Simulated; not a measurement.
# Molecular dynamics of CH4FOSn (part 1 of 2)

The run: molecular dynamics of CH4FOSn, multiplicity 2, SMILES C[O][SnH][F]. Method and program: UKS PBE-d4/def2-SVP.

The geometry comes from this level: PBE0-D4/def2-TZVP. Figures and captions count atoms from 1; the log counts them from 0 in places.

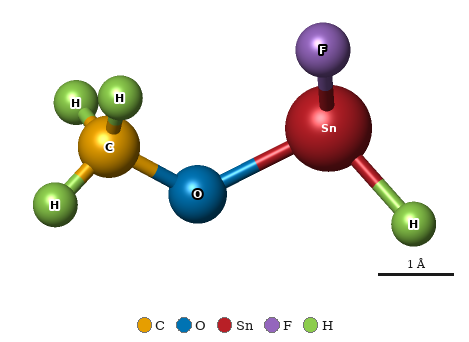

**Figure 1.** The structure as given in the input (ball-and-stick view, seen at a tilt). Sticks mark near contacts.

## Input
```yaml
crystal:
  periodic: [false, false, false]
  atoms:
    - {symbol: C, position_ang: [-0.766842, 0.681885, -0.719585]}
    - {symbol: O, position_ang: [-0.525094, -0.614152, -0.224241]}
    - {symbol: Sn, position_ang: [1.227179, -1.207644, 0.429407]}
    - {symbol: F, position_ang: [1.861490, 0.366629, 1.361360]}
    - {symbol: H, position_ang: [-0.483091, 0.767023, -1.775202]}
    - {symbol: H, position_ang: [-0.239540, 1.455055, -0.150701]}
    - {symbol: H, position_ang: [-1.841641, 0.872276, -0.644882]}
    - {symbol: H, position_ang: [0.859639, -2.378173, 1.667943]}
basis:
  gaussian: {orbitals: def2-SVP}
magnetization: {spin_polarized: true, initial_magnetization: 1}
hamiltonian: {xc: {name: PBE}, dispersion: d4}
md: {timestep: 1 fs, n_steps: 30, ensemble: nvt_langevin, temperature: 700, initial_velocities: maxwell_boltzmann, friction: 0.01, seed: 517}
```

Machine: 4 threads of Arm Neoverse V2, 23 GiB of memory available, shared host.

Launched with:
```bash
dft run in.yaml --threads 4 --pin off --events-out ev --progress --plain --max-ram 10444MiB
```

## Log
```
Functional definition: PBE
  name "PBE"
  cite "Perdew, Burke & Ernzerhof, Phys. Rev. Lett. 77, 3865 (1996) doi:10.1103/PhysRevLett.77.3865"
  parent pbe
  parameter kappa = 0.804
  parameter beta = 0.06672455060314922
  exchange = pbe_x(kappa = kappa, mu = beta*pi^2/3)
  correlation = pbe_c(beta = beta)
972 factors; their error is unknown
mean field evaluation 1: about -11676.8330 eV, gradient 4.7e1 eV
mean field evaluation 2: about -11575.1329 eV, gradient 1.4e2 eV
mean field evaluation 4: about -11684.8017 eV, gradient 2.0e1 eV
mean field evaluation 8: about -11686.3107 eV, gradient 1.4e-1 eV
mean field evaluation 16: about -11686.2801 eV, gradient 2.8e-4 eV
mean field -11686.28008733 eV, -429.4628719641 hartree, gradient 1.3e-5 eV, S^2 0.752428; 1 other end points of the search recorded, 0 dependent functions left out
the calculation of the forces begins
reference -11686.28012510 eV, -429.4628733522 hartree; 25, 24 occupied and 63, 64 virtual orbitals, 972 factors
md step     0: t =     0.00 fs  T =   612.5 K  F+E_penalty+E_count = -11686.42229146 eV  E_kin = 0.633374 eV  (43 SCF iters)
these checks for a lower state are left out or cut short: starts, cluster_reference, orbital_swaps, neighbouring_geometries, increment
972 factors; their error is unknown
mean field -11686.23952111 eV, -429.4613811830 hartree, gradient 1.7e-5 eV, S^2 0.752593; 0 other end points of the search recorded, 0 dependent functions left out
the calculation of the forces begins
reference -11686.23955868 eV, -429.4613825639 hartree; 25, 24 occupied and 63, 64 virtual orbitals, 972 factors
md step     1: t =     1.00 fs  T =   600.8 K  F+E_penalty+E_count = -11686.38166809 eV  E_kin = 0.621302 eV  (32 SCF iters, 3 dispersion substeps)
[... from here on the SCF iterations and repeated set-up lines of each step are left out, up to the last step ...]
md step     2: t =     2.00 fs  T =   597.2 K  F+E_penalty+E_count = -11686.33618296 eV  E_kin = 0.617601 eV  (33 SCF iters, 3 dispersion substeps)
md step     3: t =     3.00 fs  T =   548.4 K  F+E_penalty+E_count = -11686.28973639 eV  E_kin = 0.567076 eV  (33 SCF iters, 3 dispersion substeps)
md step     4: t =     4.00 fs  T =   497.5 K  F+E_penalty+E_count = -11686.22205433 eV  E_kin = 0.514455 eV  (33 SCF iters, 3 dispersion substeps)
md step     5: t =     5.00 fs  T =   418.5 K  F+E_penalty+E_count = -11686.13248794 eV  E_kin = 0.432753 eV  (33 SCF iters, 3 dispersion substeps)
md step     6: t =     6.00 fs  T =   355.0 K  F+E_penalty+E_count = -11686.04273549 eV  E_kin = 0.367114 eV  (33 SCF iters, 3 dispersion substeps)
md step     7: t =     7.00 fs  T =   332.6 K  F+E_penalty+E_count = -11685.97593377 eV  E_kin = 0.343884 eV  (34 SCF iters, 3 dispersion substeps)
md step     8: t =     8.00 fs  T =   318.8 K  F+E_penalty+E_count = -11685.96514783 eV  E_kin = 0.329629 eV  (33 SCF iters, 3 dispersion substeps)
md step     9: t =     9.00 fs  T =   406.2 K  F+E_penalty+E_count = -11686.02574728 eV  E_kin = 0.420019 eV  (33 SCF iters, 3 dispersion substeps)
md step    10: t =    10.00 fs  T =   463.1 K  F+E_penalty+E_count = -11686.11401819 eV  E_kin = 0.478899 eV  (33 SCF iters, 3 dispersion substeps)
md step    11: t =    11.00 fs  T =   478.3 K  F+E_penalty+E_count = -11686.17630167 eV  E_kin = 0.494610 eV  (33 SCF iters, 3 dispersion substeps)
md step    12: t =    12.00 fs  T =   494.7 K  F+E_penalty+E_count = -11686.20941867 eV  E_kin = 0.511581 eV  (32 SCF iters, 3 dispersion substeps)
md step    13: t =    13.00 fs  T =   583.5 K  F+E_penalty+E_count = -11686.24850494 eV  E_kin = 0.603406 eV  (33 SCF iters, 3 dispersion substeps)
md step    14: t =    14.00 fs  T =   598.7 K  F+E_penalty+E_count = -11686.29359054 eV  E_kin = 0.619152 eV  (33 SCF iters, 3 dispersion substeps)
md step    15: t =    15.00 fs  T =   565.9 K  F+E_penalty+E_count = -11686.30775294 eV  E_kin = 0.585169 eV  (33 SCF iters, 3 dispersion substeps)
md step    16: t =    16.00 fs  T =   504.8 K  F+E_penalty+E_count = -11686.26512839 eV  E_kin = 0.521968 eV  (33 SCF iters, 3 dispersion substeps)
md step    17: t =    17.00 fs  T =   452.3 K  F+E_penalty+E_count = -11686.19492363 eV  E_kin = 0.467744 eV  (33 SCF iters, 3 dispersion substeps)
md step    18: t =    18.00 fs  T =   390.9 K  F+E_penalty+E_count = -11686.13467158 eV  E_kin = 0.404231 eV  (33 SCF iters, 3 dispersion substeps)
md step    19: t =    19.00 fs  T =   367.5 K  F+E_penalty+E_count = -11686.09762988 eV  E_kin = 0.380019 eV  (33 SCF iters, 3 dispersion substeps)
md step    20: t =    20.00 fs  T =   383.3 K  F+E_penalty+E_count = -11686.07848447 eV  E_kin = 0.396384 eV  (33 SCF iters, 3 dispersion substeps)
md step    21: t =    21.00 fs  T =   379.0 K  F+E_penalty+E_count = -11686.05811785 eV  E_kin = 0.391890 eV  (34 SCF iters, 3 dispersion substeps)
md step    22: t =    22.00 fs  T =   433.3 K  F+E_penalty+E_count = -11686.02618280 eV  E_kin = 0.448038 eV  (34 SCF iters, 3 dispersion substeps)
md step    23: t =    23.00 fs  T =   425.1 K  F+E_penalty+E_count = -11685.98949511 eV  E_kin = 0.439632 eV  (34 SCF iters, 3 dispersion substeps)
md step    24: t =    24.00 fs  T =   380.5 K  F+E_penalty+E_count = -11685.97425132 eV  E_kin = 0.393460 eV  (34 SCF iters, 3 dispersion substeps)
md step    25: t =    25.00 fs  T =   418.5 K  F+E_penalty+E_count = -11685.97815981 eV  E_kin = 0.432791 eV  (45 SCF iters, 3 dispersion substeps)
md step    26: t =    26.00 fs  T =   390.9 K  F+E_penalty+E_count = -11685.97662180 eV  E_kin = 0.404262 eV  (34 SCF iters, 3 dispersion substeps)
md step    27: t =    27.00 fs  T =   374.4 K  F+E_penalty+E_count = -11685.97076022 eV  E_kin = 0.387178 eV  (34 SCF iters, 3 dispersion substeps)
md step    28: t =    28.00 fs  T =   427.5 K  F+E_penalty+E_count = -11685.97909834 eV  E_kin = 0.442033 eV  (33 SCF iters, 3 dispersion substeps)
md step    29: t =    29.00 fs  T =   447.5 K  F+E_penalty+E_count = -11686.01082420 eV  E_kin = 0.462799 eV  (33 SCF iters, 3 dispersion substeps)
these checks for a lower state are left out or cut short: starts, cluster_reference, orbital_swaps, neighbouring_geometries, increment
972 factors; their error is unknown
mean field evaluation 256: about -11685.9132 eV, gradient 1.3e-5 eV
mean field -11685.91318573 eV, -429.4493885792 hartree, gradient 1.3e-5 eV, S^2 0.754145; 0 other end points of the search recorded, 0 dependent functions left out
the calculation of the forces begins
reference -11685.91322387 eV, -429.4493899809 hartree; 25, 24 occupied and 63, 64 virtual orbitals, 972 factors
972 factors; their error is unknown
mean field -11685.91318573 eV, -429.4493885792 hartree, gradient 1.3e-5 eV, S^2 0.754145; 2 other end points of the search recorded, 0 dependent functions left out
the calculation of the forces begins
reference -11685.91322387 eV, -429.4493899809 hartree; 25, 24 occupied and 63, 64 virtual orbitals, 972 factors
md step    30: t =    30.00 fs  T =   484.2 K  F+E_penalty+E_count = -11686.05413718 eV  E_kin = 0.500686 eV  (46 SCF iters, 3 dispersion substeps)
```

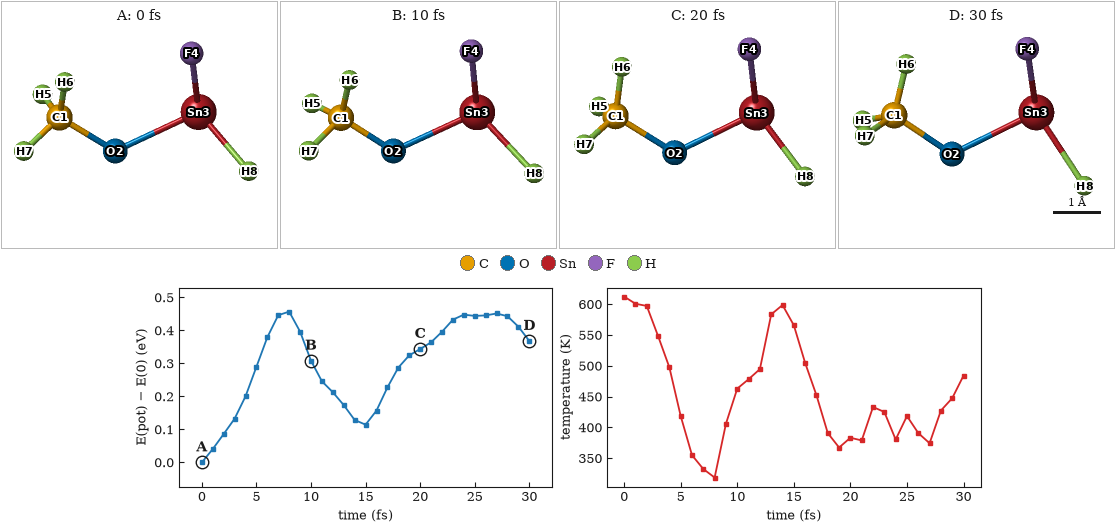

**Figure 2.** Frames of the molecular dynamics (ball-and-stick, seen at a tilt) above the curves, on which the letters mark them. The trajectory kept here has 31 frames over 30 fs. The temperature starts at 612 K, ranges from 319 to 612 K and averages 427 K over the second half. The potential energy ends 0.368 eV above its first value. After an unweighted best fit of the last frame on the first, the root-mean-square displacement is 0.38 Å.

```
Total energy: -11686.05417532 eV, -429.4545698509 hartree
Atom 0 at    -0.924916     0.636092    -0.617450 Å, force     0.145374    -1.049618    -0.087503 eV/Å
Atom 1 at    -0.626387    -0.741684    -0.104288 Å, force    -0.711412     2.059245    -0.748539 eV/Å
Atom 2 at     1.248259    -1.218307     0.426455 Å, force     0.585303     0.907346     1.283430 eV/Å
Atom 3 at     1.826741     0.549681     1.487115 Å, force    -0.573867    -1.704792    -0.952143 eV/Å
Atom 4 at    -1.331053     0.546776    -1.681821 Å, force     0.699754     0.070458     0.701213 eV/Å
Atom 5 at    -0.009976     1.323967    -0.546203 Å, force    -0.964302    -0.588202    -0.109747 eV/Å
Atom 6 at    -1.791107     1.090448    -0.054934 Å, force     0.591934    -0.333154     0.145826 eV/Å
Atom 7 at     0.804757    -2.732397     1.469981 Å, force     0.227216     0.638717    -0.232537 eV/Å
Dipole moment:    -0.011287    -0.216781    -0.385392 e Å
```

## Trajectory as extended XYZ (Å, eV, eV/Å), 25 of the 31 frames kept, from step=0 to step=30
```
8
Properties=species:S:1:pos:R:3:forces:R:3 step=0 time_fs=0.0 energy=-11686.42229 temperature=612.5
C    -0.7668    0.6819   -0.7196    0.0944  -0.3960   0.2031
O    -0.5251   -0.6142   -0.2242   -1.0694   0.1057  -0.2787
Sn    1.2272   -1.2076    0.4294    1.0161  -1.0209  -0.4023
F     1.8615    0.3666    1.3614    0.2983   0.8551   0.4970
H    -0.4831    0.7670   -1.7752    0.1124   0.1037  -0.5868
H    -0.2395    1.4551   -0.1507    0.2865   0.4520   0.2796
H    -1.8416    0.8723   -0.6449   -0.5854   0.1420  -0.0030
H     0.8596   -2.3782    1.6679   -0.1529  -0.2417   0.2910
8
Properties=species:S:1:pos:R:3:forces:R:3 step=1 time_fs=1.0 energy=-11686.38167 temperature=600.8
C    -0.7638    0.6664   -0.7170   -0.2848  -0.4280   0.0747
O    -0.5238   -0.6127   -0.2225   -0.9844  -0.4589  -0.2296
Sn    1.2266   -1.2063    0.4277    1.1190  -1.1123  -0.0915
F     1.8643    0.3724    1.3669    0.2208   0.7010   0.4031
H    -0.5435    0.7652   -1.7783    0.3859   0.0840  -0.8367
H    -0.2470    1.4169   -0.1447    0.6640   1.0266   0.4707
H    -1.8270    0.8575   -0.6284   -1.0150   0.2257   0.1268
H     0.8737   -2.4042    1.6843   -0.1055  -0.0379   0.0825
8
Properties=species:S:1:pos:R:3:forces:R:3 step=2 time_fs=2.0 energy=-11686.33618 temperature=597.2
C    -0.7610    0.6504   -0.7156   -0.9180  -0.0266  -0.2190
O    -0.5231   -0.6103   -0.2202   -0.9013  -1.0599  -0.1938
Sn    1.2260   -1.2048    0.4260    1.2437  -1.1742   0.1970
F     1.8658    0.3799    1.3724    0.1398   0.5384   0.3034
H    -0.5998    0.7673   -1.7920    0.5303   0.0115  -0.6422
H    -0.2465    1.3852   -0.1345    0.8243   1.3439   0.4585
H    -1.8289    0.8451   -0.6095   -0.8461   0.2244   0.1932
H     0.8891   -2.4298    1.7003   -0.0726   0.1426  -0.0972
8
Properties=species:S:1:pos:R:3:forces:R:3 step=4 time_fs=4.0 energy=-11686.22205 temperature=497.5
C    -0.7578    0.6205   -0.7138   -2.0865   1.7961  -0.4544
O    -0.5259   -0.6066   -0.2116   -0.7708  -2.1157  -0.1530
Sn    1.2259   -1.2014    0.4224    1.5050  -1.1616   0.6419
F     1.8676    0.3972    1.3841   -0.0205   0.2050   0.0988
H    -0.6981    0.7769   -1.8293    0.6998  -0.2451   0.2873
H    -0.2241    1.3506   -0.1057    0.4669   1.0623  -0.2226
H    -1.8581    0.8354   -0.5623    0.2527   0.0752   0.1278
H     0.9212   -2.4713    1.7221   -0.0466   0.3839  -0.3259
8
Properties=species:S:1:pos:R:3:forces:R:3 step=5 time_fs=5.0 energy=-11686.13249 temperature=418.5
C    -0.7576    0.6067   -0.7123   -2.3090   2.8663  -0.3971
O    -0.5293   -0.6069   -0.2070   -0.7020  -2.5203  -0.1158
Sn    1.2261   -1.2000    0.4205    1.6239  -1.1059   0.8052
F     1.8685    0.4055    1.3899   -0.0940   0.0474   0.0015
H    -0.7400    0.7813   -1.8458    0.7902  -0.3837   0.7341
H    -0.2107    1.3495   -0.0898    0.1243   0.6296  -0.7068
H    -1.8694    0.8336   -0.5388    0.6140   0.0112   0.0701
H     0.9387   -2.4860    1.7289   -0.0474   0.4555  -0.3911
8
Properties=species:S:1:pos:R:3:forces:R:3 step=6 time_fs=6.0 energy=-11686.04274 temperature=355.0
C    -0.7593    0.5956   -0.7109   -2.2430   3.7545  -0.2768
O    -0.5328   -0.6081   -0.2028   -0.6327  -2.8111  -0.0813
Sn    1.2266   -1.1987    0.4190    1.7260  -1.0058   0.9505
F     1.8695    0.4146    1.3969   -0.1678  -0.1215  -0.1021
H    -0.7719    0.7846   -1.8584    0.8536  -0.4992   1.0670
H    -0.1968    1.3554   -0.0766   -0.2047   0.1787  -1.1356
H    -1.8718    0.8309   -0.5147    0.7185  -0.0023   0.0146
H     0.9538   -2.4981    1.7330   -0.0498   0.5067  -0.4363
8
Properties=species:S:1:pos:R:3:forces:R:3 step=8 time_fs=8.0 energy=-11685.96515 temperature=318.8
C    -0.7665    0.5814   -0.7106   -2.0303   4.5137   0.0844
O    -0.5409   -0.6123   -0.1954   -0.4269  -3.0921   0.0163
Sn    1.2293   -1.1975    0.4165    1.8136  -0.6560   1.1031
F     1.8705    0.4339    1.4129   -0.3005  -0.4612  -0.3016
H    -0.8134    0.7718   -1.8623    0.8640  -0.5454   1.1698
H    -0.1841    1.3696   -0.0755   -0.4793  -0.3297  -1.5067
H    -1.8646    0.8245   -0.4617    0.6243   0.0492  -0.1384
H     0.9798   -2.5152    1.7184   -0.0649   0.5215  -0.4269
```

The run behind this (8 atoms in its input) took 36 s of wall time on 4 threads of Arm Neoverse V2. The machine was shared with other jobs. The program was a development build.
